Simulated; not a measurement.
**Formation energy and levels of the substitutional impurity Y_Al in Al2O3 (R-3c)**

Charge states of Y_Al in Al2O3 (R-3c), set against the band edges. Model: a cell of 80 host atoms with 1 Al taken out and 1 Y put in.

Calculated with an electronic-structure code; place-levels on PBEsol runs: charge-transition levels and formation energies with image-charge correction and potential alignment at the atomic sites; PAW set soft_1.

**Measured values to reproduce.**

“Multi-petahertz electron interference in Cr:Al2O3 solid-state material” (2018, pmc:5906618) quotes from earlier work for Al2O3, alpha (corundum) (high-purity reference sample): band gap (optical band gap of host from absorption) 8.7 eV [literature value quoted for a high-purity sample; optical absorption edge, temperature …].

Report form: the programs' logs are mostly left out.

**1. The starting structure**

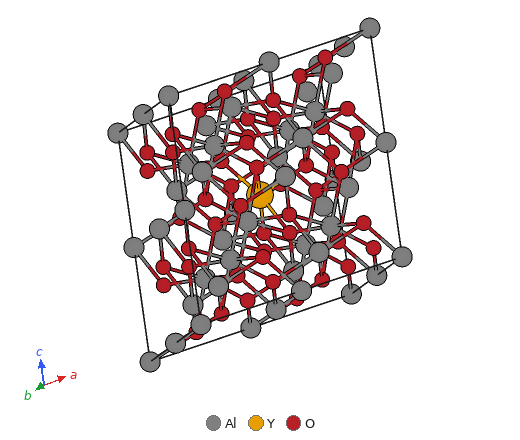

The cell as given, slightly off an axis (aluminium grey, yttrium orange, oxygen red). Bonds to atoms that aren't drawn are left out. Some periodic images of atoms are drawn too.

The cell holds 80 atoms: 31 Al, 1 Y and 48 O. Its edges and angles: a = 10.278 Å, b = 10.278 Å, c = 10.278 Å, α = 55.3°, β = 55.3°, γ = 55.3°. It derives from Al2O3 (space group R-3c). Nearest the centre at fractional (0.426, 0.426, 0.426): Y2 at 0.00 Å, O49 at 1.86 Å, O20 at 1.86 Å, O26 at 1.86 Å, O47 at 1.97 Å, O25 at 1.97 Å, O18 at 1.97 Å, Al1 at 2.66 Å.

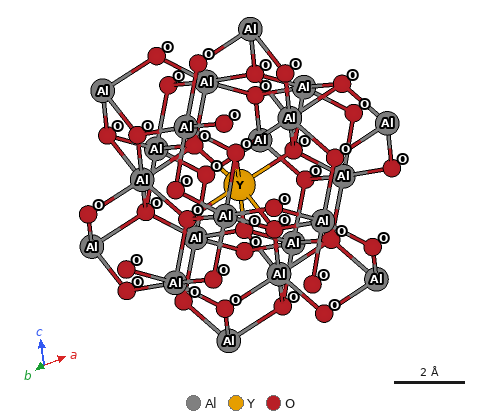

The atoms within 5 Å of the centre.

The host's dielectric constants go in as inputs: (3.29, 3.29, 3.26) for the electrons alone, (9.66, 9.66, 11.75) with the ions, from a response run on this crystal (DFPT, PBEsol) at that run's own cell.

The cell's shortest repeat is 9.5 Å.

**2. What was run first**

Levels follow from differences of total energies between charge states, each relaxed by itself.

Each atom starts 0.05 Å or so off its site in a random direction: a symmetric start keeps its symmetry, and would miss off-centre moves and Jahn–Teller distortions. Forces are taken at one point at (¼, ¼, ¼). The cell holds 1 electron more than the neutral one, with a uniform background that keeps it neutral on the whole. The electron count is odd, so at least one spin is unpaired; this run locks the moment at 1 μB.

The sampling was tested on the host first: at the k-points planned (1x1x1 shifted 0.25 0.25 0.25) its energy lies 0.004 eV an atom from the dense-mesh value, under the bound of 0.02 eV set for this test; that bounds the host's error, not the defect's.

One of the inputs; charge, spin and start change from state to state.

Contents of qm1_M1.relax/input.yaml:

```yaml
crystal:
  lattice:
    - [4.77330533, 2.75586912, 8.67524507]
    - [-4.77330533, 2.75586912, 8.67524507]
    - [0.0, -5.51173823, 8.67524507]
  atoms:
    - { symbol: Al, position: [0.3239766, 0.3239766, 0.3239766] }
    - { symbol: "Y", position: [0.4260234, 0.4260234, 0.4260234] }
    - { symbol: Al, position: [0.0739766, 0.0739766, 0.0739766] }
    - { symbol: Al, position: [0.1760234, 0.1760234, 0.1760234] }
    - { symbol: O, position: [0.22208415, 0.02791585, 0.375] }
    - { symbol: O, position: [0.47208415, 0.125, 0.27791585] }
    - { symbol: O, position: [0.02791585, 0.375, 0.22208415] }
    - { symbol: O, position: [0.375, 0.22208415, 0.02791585] }
    - { symbol: O, position: [0.125, 0.27791585, 0.47208415] }
    - { symbol: O, position: [0.27791585, 0.47208415, 0.125] }
    - { symbol: Al, position: [0.3239766, 0.3239766, 0.8239766] }
    - { symbol: Al, position: [0.4260234, 0.4260234, 0.9260234] }
    - { symbol: Al, position: [0.0739766, 0.0739766, 0.5739766] }
    - { symbol: Al, position: [0.1760234, 0.1760234, 0.6760234] }
    - { symbol: O, position: [0.22208415, 0.02791585, 0.875] }
    - { symbol: O, position: [0.47208415, 0.125, 0.77791585] }
    - { symbol: O, position: [0.02791585, 0.375, 0.72208415] }
    - { symbol: O, position: [0.375, 0.22208415, 0.52791585] }
    - { symbol: O, position: [0.125, 0.27791585, 0.97208415] }
    - { symbol: O, position: [0.27791585, 0.47208415, 0.625] }
    - { symbol: Al, position: [0.3239766, 0.8239766, 0.3239766] }
    - { symbol: Al, position: [0.4260234, 0.9260234, 0.4260234] }
    - { symbol: Al, position: [0.0739766, 0.5739766, 0.0739766] }
    - { symbol: Al, position: [0.1760234, 0.6760234, 0.1760234] }
    - { symbol: O, position: [0.22208415, 0.52791585, 0.375] }
    - { symbol: O, position: [0.47208415, 0.625, 0.27791585] }
    - { symbol: O, position: [0.02791585, 0.875, 0.22208415] }
    - { symbol: O, position: [0.375, 0.72208415, 0.02791585] }
    - { symbol: O, position: [0.125, 0.77791585, 0.47208415] }
    - { symbol: O, position: [0.27791585, 0.97208415, 0.125] }
    - { symbol: Al, position: [0.3239766, 0.8239766, 0.8239766] }
    - { symbol: Al, position: [0.4260234, 0.9260234, 0.9260234] }
    - { symbol: Al, position: [0.0739766, 0.5739766, 0.5739766] }
    - { symbol: Al, position: [0.1760234, 0.6760234, 0.6760234] }
    - { symbol: O, position: [0.22208415, 0.52791585, 0.875] }
    - { symbol: O, position: [0.47208415, 0.625, 0.77791585] }
    - { symbol: O, position: [0.02791585, 0.875, 0.72208415] }
    - { symbol: O, position: [0.375, 0.72208415, 0.52791585] }
    - { symbol: O, position: [0.125, 0.77791585, 0.97208415] }
    - { symbol: O, position: [0.27791585, 0.97208415, 0.625] }
    - { symbol: Al, position: [0.8239766, 0.3239766, 0.3239766] }
    - { symbol: Al, position: [0.9260234, 0.4260234, 0.4260234] }
    - { symbol: Al, position: [0.5739766, 0.0739766, 0.0739766] }
    - { symbol: Al, position: [0.6760234, 0.1760234, 0.1760234] }
    - { symbol: O, position: [0.72208415, 0.02791585, 0.375] }
    - { symbol: O, position: [0.97208415, 0.125, 0.27791585] }
    - { symbol: O, position: [0.52791585, 0.375, 0.22208415] }
    - { symbol: O, position: [0.875, 0.22208415, 0.02791585] }
    - { symbol: O, position: [0.625, 0.27791585, 0.47208415] }
    - { symbol: O, position: [0.77791585, 0.47208415, 0.125] }
    - { symbol: Al, position: [0.8239766, 0.3239766, 0.8239766] }
    - { symbol: Al, position: [0.9260234, 0.4260234, 0.9260234] }
    - { symbol: Al, position: [0.5739766, 0.0739766, 0.5739766] }
    - { symbol: Al, position: [0.6760234, 0.1760234, 0.6760234] }
[... 6 lines left out ...]
    - { symbol: Al, position: [0.8239766, 0.8239766, 0.3239766] }
    - { symbol: Al, position: [0.9260234, 0.9260234, 0.4260234] }
    - { symbol: Al, position: [0.5739766, 0.5739766, 0.0739766] }
    - { symbol: Al, position: [0.6760234, 0.6760234, 0.1760234] }
[... 4 lines left out ...]
    - { symbol: O, position: [0.625, 0.77791585, 0.47208415] }
    - { symbol: O, position: [0.77791585, 0.97208415, 0.125] }
    - { symbol: Al, position: [0.8239766, 0.8239766, 0.8239766] }
    - { symbol: Al, position: [0.9260234, 0.9260234, 0.9260234] }
    - { symbol: Al, position: [0.5739766, 0.5739766, 0.5739766] }
    - { symbol: Al, position: [0.6760234, 0.6760234, 0.6760234] }
    - { symbol: O, position: [0.72208415, 0.52791585, 0.875] }
    - { symbol: O, position: [0.97208415, 0.625, 0.77791585] }
    - { symbol: O, position: [0.52791585, 0.875, 0.72208415] }
    - { symbol: O, position: [0.875, 0.72208415, 0.52791585] }
    - { symbol: O, position: [0.625, 0.77791585, 0.97208415] }
    - { symbol: O, position: [0.77791585, 0.97208415, 0.625] }
  host:
    repeats: [2, 2, 2]
    atoms:
      - { symbol: Al, position: [0.6479532, 0.6479532, 0.6479532] }
      - { symbol: Al, position: [0.8520468, 0.8520468, 0.8520468] }
      # ... 8 more atoms of the perfect host
total_charge: -1
basis:
  ecutwfc: 420
  xc_grid: 2
hamiltonian:
  xc: pbesol
  pseudopotentials: { kind: paw, paw: { folder: soft_1 }, xc_functional: pbe }
kpoints:
  mp_grid: { grid: [1, 1, 1], shift: [0.25, 0.25, 0.25] }
magnetization:
  spin_polarized: true
  initial_magnetization: 1
  spin_locking: { lock_magnetization: hard }
scf:
  occupations: { method: fixed }
  max_iter: 60
output:
  forces: true
  charged_corrections:
    epsilon: [3.29, 3.29, 3.26]
    static_epsilon: [9.66, 9.66, 11.75]
    defect_position: [0.426023, 0.426023, 0.426023]
relax:
  f_tol: 0.02
  max_steps: 80
  random_displacement: { amplitude: 0.05, seed: 467 }
checkpoint:
  write: "../qm1_M1.relax.run"
  compress: false
  write_wavefunctions: true
  write_every: 100000
```

Started as:

```sh
> dft run input.yaml --threads 4 --pin off --max-ram 7536MiB --backend cpu --events-out ev --progress --plain --runs-dir out
```

The relaxed structure is kept and the sampling changed to a 2×2×2 shifted mesh.

The run of this state that the levels use, under PBEsol:

Contents of qm1_M1.point/input.yaml:

```yaml
crystal:
  checkpoint: "../qm1_M1.relax.run"
  host: checkpoint
total_charge: -1
basis:
  ecutwfc: 420
  xc_grid: 2
hamiltonian:
  xc: pbesol
  pseudopotentials: { kind: paw, paw: { folder: soft_1 }, xc_functional: pbe }
kpoints:
  mp_grid: { grid: [2, 2, 2], shift: [0.5, 0.5, 0.5] }
magnetization:
  spin_polarized: true
  initial_magnetization: 1
  spin_locking: { lock_magnetization: hard }
scf:
  occupations: { method: fermi_dirac, width: 0.01 }
  max_iter: 60
output:
  forces: true
  eigenvalues: true
  charged_corrections:
    epsilon: [3.29, 3.29, 3.26]
    static_epsilon: [9.66, 9.66, 11.75]
    defect_position: [0.426023, 0.426023, 0.426023]
  eigenstates: { localisation: true }
  populations: true
  efg: {}
  band_densities: [{ bands: [v1, v1] }, { bands: [c1, c1] }]
  write_density: true
  write_potential: true
  volumetric_format: npy
  elf: true
checkpoint:
  read: "../qm1_M1.relax.run"
  write: "../qm1_M1.point.run"
  compress: false
  write_wavefunctions: false
  write_every: 100000
```

Relaxations under PBEsol at one point at (¼, ¼, ¼); times on 4 threads of AMD EPYC 7571, shared host:

```csv
charge,moment (μB),occupations,outcome,steps,largest displacement against the far atoms (Å),time
−1,1,fixed,converged,6,0.33,4.9 min
0,0,fixed,converged,6,0.32,2.7 min
+1,1,fixed,converged,7,0.34,8 min
```

Single points under PBEsol at a 2×2×2 shifted mesh; times on 4 threads of AMD EPYC 7571, shared host:

```csv
charge,moment (μB),occupations,outcome,time
−1,1,fermi-dirac,converged,7.5 min
0,0,fermi-dirac,converged,3.2 min
+1,1,fermi-dirac,converged,7 min
```

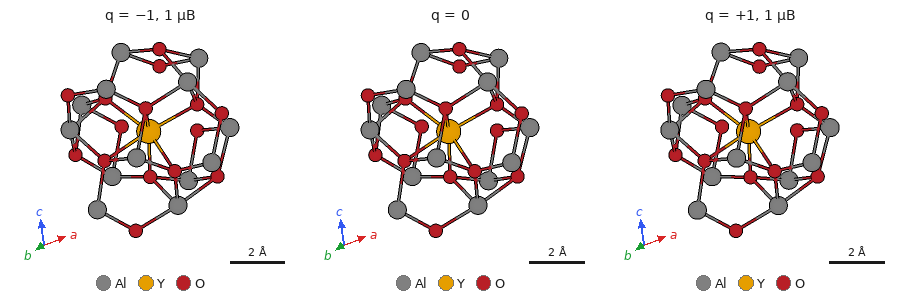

The structures near the centre after relaxation with PBEsol, by charge.

Distances (Å) from Y2 to the nearest atoms after relaxation with PBEsol:

```csv
charge,moment (μB),1.,2.,3.,4.,5.,6.
−1,1,O 2.06,O 2.06,O 2.06,O 2.29,O 2.29,O 2.29
0,0,O 2.06,O 2.06,O 2.06,O 2.29,O 2.29,O 2.29
+1,1,O 2.07,O 2.07,O 2.07,O 2.28,O 2.28,O 2.28
```

**3. Levels against the band edges, PBEsol**

A charged cell interacts with its images and the background, and its potential has another zero than the host's. place-levels removes the first by a point-charge model, screened by the static dielectric constant since the ions have relaxed around the charge, and the second by comparing potentials at atoms far from the defect.

The host is a run of the defect-free crystal in the same cutoffs, grids and k-points, so that basis and sampling errors cancel in part in the differences. The host is run in a cell of 10 atoms on a matching mesh. Its band edges are searched through the zone by a band path, so the gap is smaller than, or equal to, that on the mesh. Chemical potentials are energies per atom of Al (fcc) and Y (hcp), run with the same functional and cutoff.

Contents of levels.point.yaml:

```yaml
host:
  run: host.point.run
states: [qm1_M1.point.run, q0.point.run, qp1_M1.point.run]
geometry_from:
  qm1_M1.point.run: qm1_M1.relax.run
  q0.point.run: q0.relax.run
  qp1_M1.point.run: qp1_M1.relax.run
  host.point.run: host.relax.run
chemical_potentials:
  Al:
    energy: -524.554572
    dataset: <sha256 of the dataset>
  "Y":
    energy: -3795.090869
    dataset: "<sha256 of the dataset>"
epsilon: [3.29, 3.29, 3.26]
static_epsilon: [9.66, 9.66, 11.75]
vertical:
  - { from: qm1_M1.point.run, to: qm1_M1.point_neutral.run }
  - { from: qp1_M1.point.run, to: qp1_M1.point_neutral.run }
```

Started as:

```sh
> dft place-levels levels.point.yaml -- --threads 4 --pin off --max-ram 7536MiB
```

Elapsed: 0.85 s, on 4 threads of AMD EPYC 7571, shared host.

Levels between the charges placed, in eV above the valence top:

```csv
,gap (eV),(+1/0),(0/−1)
PBEsol,6.04,0.00,6.04
```

Corrections by state:

```csv
charge,moment (μB),image terms and alignment (eV),band filling (eV),ε used,"over the lowest of its charge, as the program ranks them, band filling apart (eV)"
+1,1.0,0.467,-0.031,"principal values (9.66, 9.66, 11.75)",0.000
0,0.0,0.000,-,-,0.000
−1,1.0,-0.106,-1.096,"principal values (9.66, 9.66, 11.75)",0.000
```

The charged structures listed were also run neutral, and place-levels reads from each pair, by the potential or the spins, how wide the charge is by which they differ; that can be the carrier of either run.

```csv
charge,rms radius (Å),spread where it is widest against the cell (Å),wide from (Å),reading
+1,4.0,2.36,1.36,wide
−1,3.7,2.15,1.36,wide
```

The neutral runs of these pairs need not share the spin of the lowest neutral state, and very wide values only mean spread over the cell.

From the program's caveats on the states, each cut to its opening words:

- charge +1 (1 μB): it parts from the run at its places by a charge that spreads by about 2.4 Å along one vector (1.4 Å or more is wide), by its potential at epsilon [3.29, 3.29, [...]
- charge +1 (1 μB): a band-filling correction moves a carrier to the host's band edge, which changes its energy by -0.031 eV
- charge +1 (1 μB): its alignment with the host at atomic sites is doubtful: the mean over the far sites moves by -0.0731 eV from their farther parts to their nearer, more than [...]
- charge +1 (1 μB), 0, −1 (1 μB): its displacements don't fall off away from the defect: farther atoms stand 0.019 Å off the host's places
- charge 0: its alignment with the host at atomic sites is doubtful: the mean over the far sites moves by -0.0841 eV from their farther parts to their nearer, more than [...]
- charge −1 (1 μB): it parts from the run at its places by a charge that spreads by about 2.1 Å along one vector (1.4 Å or more is wide), by its potential at epsilon [3.29, 3.29, [...]
- charge −1 (1 μB): a band-filling correction moves a carrier to the host's band edge, which changes its energy by -1.096 eV
- charge −1 (1 μB): its alignment with the host at atomic sites is doubtful: the mean over the far sites moves by -0.0796 eV from their farther parts to their nearer, more than [...]
- charge −1 (1 μB): the host's ions (past the first shell or, of a walk that freed a part, those that it held) aren't shown at rest: they stand up to 0.083 Å off their sites, 0.90 [...]
- charge −1 (1 μB): its moments are held at its close (magnetization.spin_locking), by a field of 0.377 eV a Bohr magneton, and its energy and levels are of the state that this [...]

The host's formation energy from the elements is -3.093 eV per atom; it sets how far the chemical potentials can move.

Formation energies (eV), Al-rich (Δμ(Al) = 0.00 eV, Δμ(O) = -5.15 eV, Δμ(Y) = 0.00 eV):

```csv
charge,Fermi level at the valence top,at the conduction bottom
+1,0.92,6.96
0,0.92,0.92
−1,6.97,0.93
```

Formation energies (eV), O-rich (Δμ(O) = 0.00 eV, Δμ(Al) = -7.73 eV, Δμ(Y) = 0.00 eV):

```csv
charge,Fermi level at the valence top,at the conduction bottom
+1,-6.81,-0.77
0,-6.81,-6.81
−1,-0.77,-6.81
```

The charge transition levels (eV, zero at the valence-band top of the host):

```csv
,conduction bottom,valence top
Y_Al,6.04,0.00
```

```csv
,level,energy (eV)
Y_Al,(+1/0),0.00
Y_Al,(0/−1),6.04
```

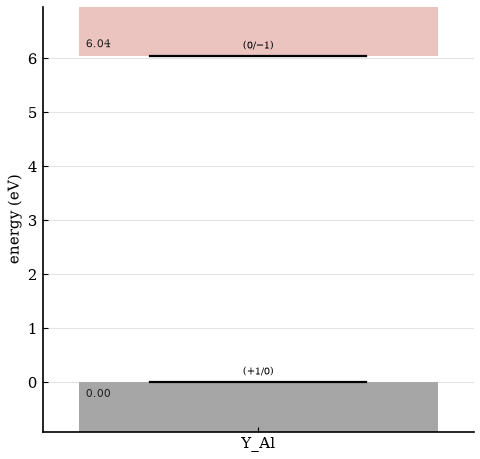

Charge transition levels. Shaded: valence and conduction bands.

**4. The same at the relaxations' own k-points**

The relaxations' own energies give the levels at their sampling, for comparison.

Contents of levels.relax_mesh.yaml:

```yaml
host:
  run: host.relax.run
states: [qm1_M1.relax.run, q0.relax.run, qp1_M1.relax.run]
chemical_potentials:
  Al:
    energy: -524.554572
    dataset: <sha256 of the dataset>
  "Y":
    energy: -3795.090869
    dataset: "<sha256 of the dataset>"
```

Started as:

```sh
> dft place-levels levels.relax_mesh.yaml -- --threads 4 --pin off --max-ram 7536MiB
```

Run time: 0.29 s. Hardware: 4 threads.

Levels between neighbouring charges, in eV above the valence top:

```csv
,gap (eV),(+1/0),(0/−1)
"one point at (¼, ¼, ¼)",6.04,0.00,6.07
a 2×2×2 shifted mesh,6.04,0.00,6.04
```

Going from one point at (¼, ¼, ¼) to a 2×2×2 shifted mesh moves formation energies against the elements by up to 0.02 eV; band-filling terms, which differ between samplings, are in these energies.

**5. Outcome**

```
gap of the host                                                          : 6.04 eV (PBEsol)
level (plus 1/0)                                                         : 0.00 eV above the valence top (-0.03 eV above the valence top without the band-filling term)
level (0/minus 1)                                                        : 6.04 eV above the valence top, at the conduction bottom (7.14 eV above the valence top without the band-filling term)
lowest of the charges placed, just above the valence top (0.02 eV)       : 0
lowest of the charges placed, just below the conduction bottom (0.02 eV) : 0
lowest formation energy at mid-gap of the charges run, Al-rich           : 0.92 eV
lowest formation energy at mid-gap of the charges run, O-rich            : -6.81 eV
```

Of the charges placed (−1, 0 and +1), 0 is the lowest from 0.02 eV above the valence top to 0.02 eV below the conduction bottom, a gap of 6.04 eV. States placed: +1 at 1 μB; 0 at 0 μB; −1 at 1 μB. Other spin states or structures, where not listed, weren't placed. The program finds carriers beyond a band edge of the host and adds a band-filling term at charge −1 (-1.10 eV) and +1 (-0.03 eV); steps to such a charge show no bound level, and a defect level inside a band would be read the same way. Y is taken at its element; compounds, which aren't counted here, bound the chemical potentials and would shift these formation energies. The lowest formation energy (O-rich) is negative across the gap, so the defect would form by itself: these chemical potentials lie beyond what competing compounds allow, or the host is unstable against it. Going from one point at (¼, ¼, ¼) to a 2×2×2 shifted mesh moves formation energies against the elements by up to 0.02 eV; band-filling terms, which differ between samplings, are in these energies. The program doubts the alignment of potentials for at least one state, a sign that the cell is small. Limits: PBEsol makes the gap too small and tends to spread out bound carriers; where a gas molecule sets a chemical potential or the host's formation energy, its binding is uncorrected; force components of up to 0.37 eV/Å remain in a run at the final settings.

Computed beside measured:

| quantity | measured | PBEsol |
| --- | --- | --- |
| band gap (least gap of the host; the measured gap is an optical one, which needn't be the least gap) (eV) | 8.7 | 6.04 (-2.66 eV) |

Measured values from pmc:5906618 (2018).

How well it matches: The band gap is off by -2.66 eV: a clear miss. Local and semilocal functionals usually give gaps below the measured ones. An optical gap can lie under the band gap by the exciton's binding. Zero-point and thermal motion shift the measured gap.

[Logs are printed without paths, hosts, clocks, repeated set-up lines and the standing remarks that a program may print on its own settings, such as how far it seeks lower states.]

[Hosts, paths, dates, database ids (printed as entryN), source tags and the programs' standing remarks are cut or masked in the printed files.]

[Where a table of states has a column of steps, it counts the stored structures, which are thinned; the runs took as many ionic steps or more.]

[A defect's name tells the site on which it was built; relaxed atoms can leave that site.]

[For some hosts the program warned that the k-mesh of the response run may be too coarse for force constants and the static dielectric constant; such warnings are not shown here.]
